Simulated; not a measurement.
# Se₂+ (doublet): PBE, BLYP, r2SCAN, B97M-V, PBE0, B3LYP, wB97M-V, B2PLYP over vertical gaps between states, def2-QZVPP

How well do these functionals follow the top wave-function level for Se₂+ (doublet) over vertical gaps between states?

Method: def2-QZVPP, all electrons in the functionals, frozen cores in the correlation of double hybrids and RPA; program: unnamed code, Gaussian basis.

The runs, in order: PBE, BLYP, r2SCAN, B97M-V, PBE0, B3LYP, wB97M-V, B2PLYP, at charge 1, doublet; charge 1, quartet.

4 further runs of the same task are left out: 4 set aside as unsound or not needed.

## Step 1: The geometry

The geometry is a PBE0/def2-TZVP stationary point (not a proven minimum). No spin-orbit coupling is included. The filled d shell of Se may be among the frozen orbitals whatever the setting's name suggests; the logs give the count.

2 atoms, charge 1, spin multiplicity 2.

Atoms are counted from 1 here; the program's logs count them from 0.

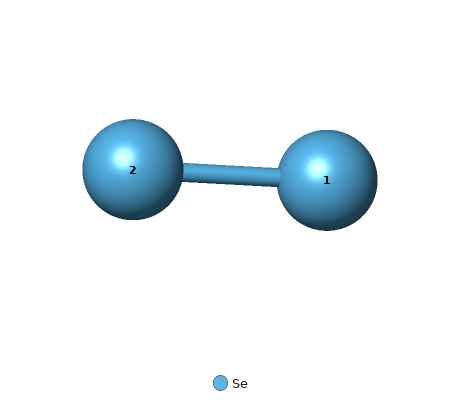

The structure; selenium blue; atoms are numbered from 1 in the order of the file.

No dispersion term is added; B97M-V, wB97M-V hold VV10 nonlocal correlation. B3LYP takes the VWN-RPA correlation.

The geometry shown and the zero of energy belong to the point charge 1, doublet. The yardstick, RCCSD(T), and other wave-function levels (R restricted, U unrestricted, valence and pair active spaces) come from earlier runs.

## Step 2: PBE, charge 1, doublet

Input file in.yaml:

```yaml
crystal:
  periodic: [false, false, false]
  atoms:
    - {symbol: Se, position_ang: [0.000000, 0.000000, 0.000000]}
    - {symbol: Se, position_ang: [0.000000, 0.000000, 2.087000]}
basis:
  gaussian: {orbitals: "def2-QZVPP.json"}
total_charge: 1
magnetization: {spin_polarized: true, initial_magnetization: 1}
hamiltonian: {xc: {name: PBE}}
output: {orbitals: {seedname: orbitals}}
```

On the command line:

```console
$ dft run in.yaml --threads 1 --pin off --events-out ev --progress --plain --max-ram 2393MiB
```

Log:

```text
Functional definition: PBE
  name "PBE"
  cite "Perdew, Burke & Ernzerhof, Phys. Rev. Lett. 77, 3865 (1996) doi:10.1103/PhysRevLett.77.3865"
  parent pbe
  parameter kappa = 0.804
  parameter beta = 0.06672455060314922
  exchange = pbe_x(kappa = kappa, mu = beta*pi^2/3)
  correlation = pbe_c(beta = beta)
992 factors; their error is unknown
mean field evaluation 1: about -130672.3929 eV, gradient 1.9e1 eV
mean field evaluation 2: about -130671.9774 eV, gradient 2.5e1 eV
mean field evaluation 4: about -130673.8660 eV, gradient 4.6e0 eV
mean field evaluation 8: about -130673.9598 eV, gradient 5.4e-1 eV
mean field evaluation 16: about -130673.9580 eV, gradient 1.1e-3 eV
mean field evaluation 32: about -130669.6651 eV, gradient 1.0e1 eV
mean field -130673.95797775 eV, -4802.1793816925 hartree, gradient 7.8e-6 eV, S^2 0.752123; 2 other end points of the search recorded, 0 dependent functions left out
reference -130673.95800905 eV, -4802.1793828426 hartree; 34, 33 occupied and 144, 145 virtual orbitals, 992 factors
Total energy: -130673.95800905 eV, -4802.1793828426 hartree
```

Wall time 10 s (1 thread of Arm Neoverse V1, shared host); peak memory 0.35 GiB.

From the report: ⟨S²⟩ of the determinant 0.752 (pure doublet: 0.75).

## Step 3: PBE, charge 1, quartet

in.yaml, as its differences from that of step 2:

```diff
@@ -8,3 +8,3 @@
 total_charge: 1
-magnetization: {spin_polarized: true, initial_magnetization: 1}
+magnetization: {spin_polarized: true, initial_magnetization: 3}
 hamiltonian: {xc: {name: PBE}}
```

Same command.

Log:

```text
Functional definition: PBE
  name "PBE"
  cite "Perdew, Burke & Ernzerhof, Phys. Rev. Lett. 77, 3865 (1996) doi:10.1103/PhysRevLett.77.3865"
  parent pbe
  parameter kappa = 0.804
  parameter beta = 0.06672455060314922
  exchange = pbe_x(kappa = kappa, mu = beta*pi^2/3)
  correlation = pbe_c(beta = beta)
992 factors; their error is unknown
mean field evaluation 1: about -130670.6791 eV, gradient 1.5e1 eV
mean field evaluation 2: about -130670.7744 eV, gradient 1.8e1 eV
mean field evaluation 4: about -130671.8080 eV, gradient 3.9e-1 eV
mean field evaluation 8: about -130671.8046 eV, gradient 4.1e-3 eV
mean field evaluation 16: about -130670.2237 eV, gradient 9.0e0 eV
mean field evaluation 32: about -130670.6741 eV, gradient 1.1e0 eV
mean field -130671.80463027 eV, -4802.1002476319 hartree, gradient 6.1e-6 eV, S^2 3.755364; 5 other end points of the search recorded, 0 dependent functions left out
reference -130671.80466399 eV, -4802.1002488711 hartree; 35, 32 occupied and 143, 146 virtual orbitals, 992 factors
Total energy: -130671.80466399 eV, -4802.1002488711 hartree
```

Run time: 17 s. Hardware: 1 thread of Arm Neoverse V1, shared host; peak memory 0.36 GiB.

From the report: ⟨S²⟩ of the determinant 3.755 (pure quartet: 3.75).

From charge 1, doublet: +207.8 kJ/mol.

## Step 4: BLYP, charge 1, doublet

in.yaml, as its differences from that of step 3:

```diff
@@ -8,4 +8,3 @@
 total_charge: 1
-magnetization: {spin_polarized: true, initial_magnetization: 3}
-hamiltonian: {xc: {name: PBE}}
-output: {orbitals: {seedname: orbitals}}
+magnetization: {spin_polarized: true, initial_magnetization: 1}
+hamiltonian: {xc: {name: BLYP}}
```

Launched as before.

Log:

```text
Functional definition: BLYP
  name "BLYP"
  cite "Becke, Phys. Rev. A 38, 3098 (1988) doi:10.1103/PhysRevA.38.3098"
  cite "Lee, Yang & Parr, Phys. Rev. B 37, 785 (1988) doi:10.1103/PhysRevB.37.785"
  parameter beta = 0.0042
  parameter a = 0.04918
  parameter b = 0.132
  parameter c = 0.2533
  parameter d = 0.349
  exchange = b88_x(beta = beta)
  correlation = lyp_c(a = a, b = b, c = c, d = d)
992 factors; their error is unknown
mean field evaluation 1: about -130694.2551 eV, gradient 1.9e1 eV
mean field evaluation 2: about -130693.8173 eV, gradient 2.5e1 eV
mean field evaluation 4: about -130695.8110 eV, gradient 4.4e0 eV
mean field evaluation 8: about -130695.8641 eV, gradient 2.7e0 eV
mean field evaluation 16: about -130695.8962 eV, gradient 1.1e-5 eV
mean field evaluation 32: about -130695.8962 eV, gradient 2.6e-5 eV
mean field -130695.89623621 eV, -4802.9855978205 hartree, gradient 6.2e-6 eV, S^2 0.751727; 2 other end points of the search recorded, 0 dependent functions left out
reference -130695.89648277 eV, -4802.9856068812 hartree; 34, 33 occupied and 144, 145 virtual orbitals, 992 factors
Total energy: -130695.89648277 eV, -4802.9856068812 hartree
```

Wall time 12 s (1 thread of Arm Neoverse V1, shared host); peak memory 0.35 GiB.

From the report: ⟨S²⟩ of the determinant 0.752 (pure doublet: 0.75).

## Step 5: BLYP, charge 1, quartet

in.yaml, as its differences from that of step 4:

```diff
@@ -8,3 +8,3 @@
 total_charge: 1
-magnetization: {spin_polarized: true, initial_magnetization: 1}
+magnetization: {spin_polarized: true, initial_magnetization: 3}
 hamiltonian: {xc: {name: BLYP}}
```

Same command.

Log:

```text
Functional definition: BLYP
  name "BLYP"
  cite "Becke, Phys. Rev. A 38, 3098 (1988) doi:10.1103/PhysRevA.38.3098"
  cite "Lee, Yang & Parr, Phys. Rev. B 37, 785 (1988) doi:10.1103/PhysRevB.37.785"
  parameter beta = 0.0042
  parameter a = 0.04918
  parameter b = 0.132
  parameter c = 0.2533
  parameter d = 0.349
  exchange = b88_x(beta = beta)
  correlation = lyp_c(a = a, b = b, c = c, d = d)
992 factors; their error is unknown
mean field evaluation 1: about -130692.4133 eV, gradient 1.6e1 eV
mean field evaluation 2: about -130692.3396 eV, gradient 2.0e1 eV
mean field evaluation 4: about -130693.5258 eV, gradient 4.5e0 eV
mean field evaluation 8: about -130693.6248 eV, gradient 8.0e-1 eV
mean field evaluation 16: about -130693.6250 eV, gradient 3.3e-4 eV
mean field evaluation 32: about -130692.4173 eV, gradient 7.7e-6 eV
mean field -130693.62499243 eV, -4802.9021311511 hartree, gradient 4.7e-6 eV, S^2 3.754005; 5 other end points of the search recorded, 0 dependent functions left out
reference -130693.62524428 eV, -4802.9021404065 hartree; 35, 32 occupied and 143, 146 virtual orbitals, 992 factors
Total energy: -130693.62524428 eV, -4802.9021404065 hartree
```

It took 18 s on 1 thread of Arm Neoverse V1, shared host; peak memory 0.36 GiB.

From the report: ⟨S²⟩ of the determinant 3.754 (pure quartet: 3.75).

From charge 1, doublet: +219.1 kJ/mol.

## Step 6: r2SCAN, charge 1, doublet

in.yaml, as its differences from that of step 5:

```diff
@@ -8,3 +8,3 @@
 total_charge: 1
-magnetization: {spin_polarized: true, initial_magnetization: 3}
-hamiltonian: {xc: {name: BLYP}}
+magnetization: {spin_polarized: true, initial_magnetization: 1}
+hamiltonian: {xc: {name: r2SCAN}}
```

Same command.

Log:

```text
Functional definition: r2SCAN
  name "r2SCAN"
  cite "Furness, Kaplan, Ning, Perdew & Sun, J. Phys. Chem. Lett. 11, 8208 (2020) doi:10.1021/acs.jpclett.0c02405"
  cite "Furness, Kaplan, Ning, Perdew & Sun, J. Phys. Chem. Lett. 11, 9248 (2020) doi:10.1021/acs.jpclett.0c03077"
  parent r2scan
  parameter k0 = 0.174
  parameter k1 = 0.065
  parameter a1 = 4.9479
  exchange = r2scan_x(k0 = k0, k1 = k1, a1 = a1)
  correlation = r2scan_c
992 factors; their error is unknown
mean field evaluation 1: about -130691.2083 eV, gradient 1.8e1 eV
mean field evaluation 2: about -130691.1882 eV, gradient 2.2e1 eV
mean field evaluation 4: about -130692.4766 eV, gradient 4.0e-1 eV
mean field evaluation 8: about -130692.4666 eV, gradient 1.1e-2 eV
mean field evaluation 16: about -130692.3068 eV, gradient 5.3e0 eV
mean field -130692.46657947 eV, -4802.8595602599 hartree, gradient 1.0e-5 eV, S^2 0.754946; 2 other end points of the search recorded, 0 dependent functions left out
reference -130692.46659188 eV, -4802.8595607162 hartree; 34, 33 occupied and 144, 145 virtual orbitals, 992 factors
Total energy: -130692.46659188 eV, -4802.8595607162 hartree
```

Wall time 19 s (1 thread of Arm Neoverse V1, shared host); peak memory 0.37 GiB.

From the report: ⟨S²⟩ of the determinant 0.755 (pure doublet: 0.75).

## Step 7: r2SCAN, charge 1, quartet

in.yaml, as its differences from that of step 6:

```diff
@@ -8,3 +8,3 @@
 total_charge: 1
-magnetization: {spin_polarized: true, initial_magnetization: 1}
+magnetization: {spin_polarized: true, initial_magnetization: 3}
 hamiltonian: {xc: {name: r2SCAN}}
```

The command is unchanged.

Log:

```text
Functional definition: r2SCAN
  name "r2SCAN"
  cite "Furness, Kaplan, Ning, Perdew & Sun, J. Phys. Chem. Lett. 11, 8208 (2020) doi:10.1021/acs.jpclett.0c02405"
  cite "Furness, Kaplan, Ning, Perdew & Sun, J. Phys. Chem. Lett. 11, 9248 (2020) doi:10.1021/acs.jpclett.0c03077"
  parent r2scan
  parameter k0 = 0.174
  parameter k1 = 0.065
  parameter a1 = 4.9479
  exchange = r2scan_x(k0 = k0, k1 = k1, a1 = a1)
  correlation = r2scan_c
992 factors; their error is unknown
mean field evaluation 1: about -130689.6480 eV, gradient 1.5e1 eV
mean field evaluation 2: about -130689.8980 eV, gradient 1.7e1 eV
mean field evaluation 4: about -130690.5922 eV, gradient 4.1e-1 eV
mean field evaluation 8: about -130690.5818 eV, gradient 7.6e-3 eV
mean field evaluation 16: about -130690.3477 eV, gradient 6.0e0 eV
mean field -130690.58180245 eV, -4802.7902959820 hartree, gradient 1.1e-5 eV, S^2 3.762815; 3 other end points of the search recorded, 0 dependent functions left out
reference -130690.58181537 eV, -4802.7902964568 hartree; 35, 32 occupied and 143, 146 virtual orbitals, 992 factors
Total energy: -130690.58181537 eV, -4802.7902964568 hartree
```

Run time: 21 s. Hardware: 1 thread of Arm Neoverse V1, shared host; peak memory 0.37 GiB.

From the report: ⟨S²⟩ of the determinant 3.763 (pure quartet: 3.75).

From charge 1, doublet: +181.9 kJ/mol.

## Step 8: B97M-V, charge 1, doublet

in.yaml, as its differences from that of step 7:

```diff
@@ -8,3 +8,3 @@
 total_charge: 1
-magnetization: {spin_polarized: true, initial_magnetization: 3}
-hamiltonian: {xc: {name: r2SCAN}}
+magnetization: {spin_polarized: true, initial_magnetization: 1}
+hamiltonian: {xc: {name: B97M-V}}
```

The command is unchanged.

Log:

```text
Functional definition: B97M-V
  name "B97M-V"
  cite "Mardirossian & Head-Gordon, J. Chem. Phys. 142, 074111 (2015) doi:10.1063/1.4907719"
  cite "Becke, J. Chem. Phys. 107, 8554 (1997) doi:10.1063/1.475007"
  cite "Vydrov & Van Voorhis, J. Chem. Phys. 133, 244103 (2010) doi:10.1063/1.3521275"
  # Of w^i u^j: cxij and so on, Table III.
  parameter cx00 = 1.000
  parameter cx01 = 1.308
  parameter cx02 = 1.901
  parameter cx10 = 0.416
  parameter cx11 = 3.070
  parameter css00 = 1.000
  parameter css02 = -1.855
  parameter css10 = -5.668
  parameter css32 = -20.497
  parameter css42 = -20.364
  parameter cos00 = 1.000
  parameter cos01 = 1.573
  parameter cos03 = -6.298
  parameter cos10 = 2.535
  parameter cos32 = -6.427
  parameter b = 6.0
  parameter c = 0.01
  gx(w, u) = cx00 + cx01*u + cx02*u^2 + (cx10 + cx11*u)*w
  gss(w, u) = css00 + css02*u^2 + css10*w + (css32*w^3 + css42*w^4)*u^2
  gos(w, u) = cos00 + cos01*u + cos03*u^3 + cos10*w + cos32*w^3*u^2
  exchange = spin_sum(e_x_unif_s*gx(b97_w, b97_u_x))
  correlation = spin_sum(e_c_pw_mod_same_spin*gss(b97_w, b97_u_same))
      + integral(e_c_pw_mod_opposite_spin*gos(b97_w_opposite, b97_u_opposite)) + vv10(b, c)
992 factors; their error is unknown
mean field evaluation 1: about -130667.6982 eV, gradient 1.9e1 eV
mean field evaluation 2: about -130667.6668 eV, gradient 2.3e1 eV
mean field evaluation 4: about -130669.0995 eV, gradient 3.8e-1 eV
mean field evaluation 8: about -130669.0922 eV, gradient 1.3e-2 eV
mean field evaluation 16: about -130668.9261 eV, gradient 5.6e0 eV
mean field -130669.09219138 eV, -4802.0005673413 hartree, gradient 4.3e-6 eV, S^2 0.755674; 2 other end points of the search recorded, 0 dependent functions left out
reference -130669.09223699 eV, -4802.0005690176 hartree; 34, 33 occupied and 144, 145 virtual orbitals, 992 factors
Total energy: -130669.09223699 eV, -4802.0005690176 hartree
```

Wall time 31 s (1 thread of Arm Neoverse V1, shared host); peak memory 0.43 GiB.

From the report: ⟨S²⟩ of the determinant 0.756 (pure doublet: 0.75).

## Step 9: B97M-V, charge 1, quartet

in.yaml, as its differences from that of step 8:

```diff
@@ -8,3 +8,3 @@
 total_charge: 1
-magnetization: {spin_polarized: true, initial_magnetization: 1}
+magnetization: {spin_polarized: true, initial_magnetization: 3}
 hamiltonian: {xc: {name: B97M-V}}
```

Same command.

Log:

```text
Functional definition: B97M-V
  name "B97M-V"
  cite "Mardirossian & Head-Gordon, J. Chem. Phys. 142, 074111 (2015) doi:10.1063/1.4907719"
  cite "Becke, J. Chem. Phys. 107, 8554 (1997) doi:10.1063/1.475007"
  cite "Vydrov & Van Voorhis, J. Chem. Phys. 133, 244103 (2010) doi:10.1063/1.3521275"
  # Of w^i u^j: cxij and so on, Table III.
  parameter cx00 = 1.000
  parameter cx01 = 1.308
  parameter cx02 = 1.901
  parameter cx10 = 0.416
  parameter cx11 = 3.070
  parameter css00 = 1.000
  parameter css02 = -1.855
  parameter css10 = -5.668
  parameter css32 = -20.497
  parameter css42 = -20.364
  parameter cos00 = 1.000
  parameter cos01 = 1.573
  parameter cos03 = -6.298
  parameter cos10 = 2.535
  parameter cos32 = -6.427
  parameter b = 6.0
  parameter c = 0.01
  gx(w, u) = cx00 + cx01*u + cx02*u^2 + (cx10 + cx11*u)*w
  gss(w, u) = css00 + css02*u^2 + css10*w + (css32*w^3 + css42*w^4)*u^2
  gos(w, u) = cos00 + cos01*u + cos03*u^3 + cos10*w + cos32*w^3*u^2
  exchange = spin_sum(e_x_unif_s*gx(b97_w, b97_u_x))
  correlation = spin_sum(e_c_pw_mod_same_spin*gss(b97_w, b97_u_same))
      + integral(e_c_pw_mod_opposite_spin*gos(b97_w_opposite, b97_u_opposite)) + vv10(b, c)
992 factors; their error is unknown
mean field evaluation 1: about -130666.1947 eV, gradient 1.5e1 eV
mean field evaluation 2: about -130666.4297 eV, gradient 1.8e1 eV
mean field evaluation 4: about -130667.2272 eV, gradient 3.7e-1 eV
mean field evaluation 8: about -130667.2199 eV, gradient 7.7e-3 eV
mean field evaluation 16: about -130667.0412 eV, gradient 5.7e0 eV
mean field -130667.21985762 eV, -4801.9317603450 hartree, gradient 1.9e-5 eV, S^2 3.761685; 3 other end points of the search recorded, 0 dependent functions left out
reference -130667.21990562 eV, -4801.9317621087 hartree; 35, 32 occupied and 143, 146 virtual orbitals, 992 factors
Total energy: -130667.21990562 eV, -4801.9317621087 hartree
```

Wall time 31 s (1 thread of Arm Neoverse V1, shared host); peak memory 0.46 GiB.

From the report: ⟨S²⟩ of the determinant 3.762 (pure quartet: 3.75).

From charge 1, doublet: +180.7 kJ/mol.

## Step 10: PBE0, charge 1, doublet

in.yaml, as its differences from that of step 9:

```diff
@@ -8,3 +8,4 @@
 total_charge: 1
-magnetization: {spin_polarized: true, initial_magnetization: 3}
-hamiltonian: {xc: {name: B97M-V}}
+magnetization: {spin_polarized: true, initial_magnetization: 1}
+hamiltonian: {xc: {name: PBE0}}
+output: {orbitals: {seedname: orbitals}}
```

Same command.

Log:

```text
Functional definition: PBE0
  name "PBE0"
  cite "Adamo & Barone, J. Chem. Phys. 110, 6158 (1999) doi:10.1063/1.478522"
  cite "Perdew, Burke & Ernzerhof, Phys. Rev. Lett. 77, 3865 (1996) doi:10.1103/PhysRevLett.77.3865"
  parent pbe
  parameter a = 0.25
  parameter kappa = 0.804
  parameter beta = 0.06672455060314922
  exchange = (1 - a)*pbe_x(kappa = kappa, mu = beta*pi^2/3) + a*exact_x
  correlation = pbe_c(beta = beta)
1116 factors; their error is unknown
mean field evaluation 1: about -130676.3332 eV, gradient 1.5e1 eV
mean field evaluation 2: about -130676.5634 eV, gradient 1.6e1 eV
mean field evaluation 4: about -130677.1919 eV, gradient 3.7e-1 eV
mean field evaluation 8: about -130677.5976 eV, gradient 5.2e-3 eV
mean field evaluation 16: about -130677.5976 eV, gradient 1.5e-5 eV
mean field -130677.59763670 eV, -4802.3131366918 hartree, gradient 1.4e-5 eV, S^2 0.754828; 1 other end points of the search recorded, 0 dependent functions left out
reference -130677.59766033 eV, -4802.3131375601 hartree; 34, 33 occupied and 144, 145 virtual orbitals, 1116 factors
Total energy: -130677.59766033 eV, -4802.3131375601 hartree
```

Wall time 26 s (1 thread of Arm Neoverse V1, shared host); peak memory 0.79 GiB.

From the report: ⟨S²⟩ of the determinant 0.755 (pure doublet: 0.75).

## Step 11: PBE0, charge 1, quartet

in.yaml, as its differences from that of step 10:

```diff
@@ -8,3 +8,3 @@
 total_charge: 1
-magnetization: {spin_polarized: true, initial_magnetization: 1}
+magnetization: {spin_polarized: true, initial_magnetization: 3}
 hamiltonian: {xc: {name: PBE0}}
```

Same command.

Log:

```text
Functional definition: PBE0
  name "PBE0"
  cite "Adamo & Barone, J. Chem. Phys. 110, 6158 (1999) doi:10.1063/1.478522"
  cite "Perdew, Burke & Ernzerhof, Phys. Rev. Lett. 77, 3865 (1996) doi:10.1103/PhysRevLett.77.3865"
  parent pbe
  parameter a = 0.25
  parameter kappa = 0.804
  parameter beta = 0.06672455060314922
  exchange = (1 - a)*pbe_x(kappa = kappa, mu = beta*pi^2/3) + a*exact_x
  correlation = pbe_c(beta = beta)
1116 factors; their error is unknown
mean field evaluation 1: about -130674.7834 eV, gradient 1.2e1 eV
mean field evaluation 2: about -130675.0832 eV, gradient 1.2e1 eV
mean field evaluation 4: about -130675.3878 eV, gradient 3.6e-1 eV
mean field evaluation 8: about -130675.7935 eV, gradient 5.7e-3 eV
mean field evaluation 16: about -130675.6529 eV, gradient 1.9e0 eV
mean field -130675.79349536 eV, -4802.2468357202 hartree, gradient 7.0e-6 eV, S^2 3.759887; 1 other end points of the search recorded, 0 dependent functions left out
reference -130675.79352070 eV, -4802.2468366516 hartree; 35, 32 occupied and 143, 146 virtual orbitals, 1116 factors
Total energy: -130675.79352070 eV, -4802.2468366516 hartree
```

Wall time 12 s (1 thread of Arm Neoverse V1, shared host); peak memory 0.5 GiB.

From the report: ⟨S²⟩ of the determinant 3.760 (pure quartet: 3.75).

From charge 1, doublet: +174.1 kJ/mol.

## Step 12: B3LYP, charge 1, doublet

in.yaml, as its differences from that of step 11:

```diff
@@ -8,4 +8,3 @@
 total_charge: 1
-magnetization: {spin_polarized: true, initial_magnetization: 3}
-hamiltonian: {xc: {name: PBE0}}
-output: {orbitals: {seedname: orbitals}}
+magnetization: {spin_polarized: true, initial_magnetization: 1}
+hamiltonian: {xc: {name: B3LYP}}
```

Same command.

Log:

```text
Functional definition: B3LYP
  name "B3LYP"
  cite "Stephens, Devlin, Chabalowski & Frisch, J. Phys. Chem. 98, 11623 (1994) doi:10.1021/j100096a001"
  cite "Becke, Phys. Rev. A 38, 3098 (1988) doi:10.1103/PhysRevA.38.3098"
  cite "Lee, Yang & Parr, Phys. Rev. B 37, 785 (1988) doi:10.1103/PhysRevB.37.785"
  cite "Vosko, Wilk & Nusair, Can. J. Phys. 58, 1200 (1980) doi:10.1139/p80-159"
  parameter a0 = 0.2
  parameter ax = 0.72
  parameter ac = 0.81
  exchange = (1 - a0 - ax)*slater_x + ax*b88_x + a0*exact_x
  correlation = (1 - ac)*vwn_rpa_c + ac*lyp_c
1102 factors; their error is unknown
mean field evaluation 1: about -130693.7440 eV, gradient 1.6e1 eV
mean field evaluation 2: about -130693.9353 eV, gradient 1.8e1 eV
mean field evaluation 4: about -130694.7573 eV, gradient 3.7e-1 eV
mean field evaluation 8: about -130695.0811 eV, gradient 4.4e-3 eV
mean field evaluation 16: about -130694.9495 eV, gradient 4.9e0 eV
mean field -130695.08109268 eV, -4802.9556418482 hartree, gradient 1.3e-5 eV, S^2 0.753417; 2 other end points of the search recorded, 0 dependent functions left out
reference -130695.08127810 eV, -4802.9556486623 hartree; 34, 33 occupied and 144, 145 virtual orbitals, 1102 factors
Total energy: -130695.08127810 eV, -4802.9556486623 hartree
```

Run time: 18 s. Hardware: 1 thread of Arm Neoverse V1, shared host; peak memory 0.5 GiB.

From the report: ⟨S²⟩ of the determinant 0.753 (pure doublet: 0.75).

(Continued in part 2 of 2.)
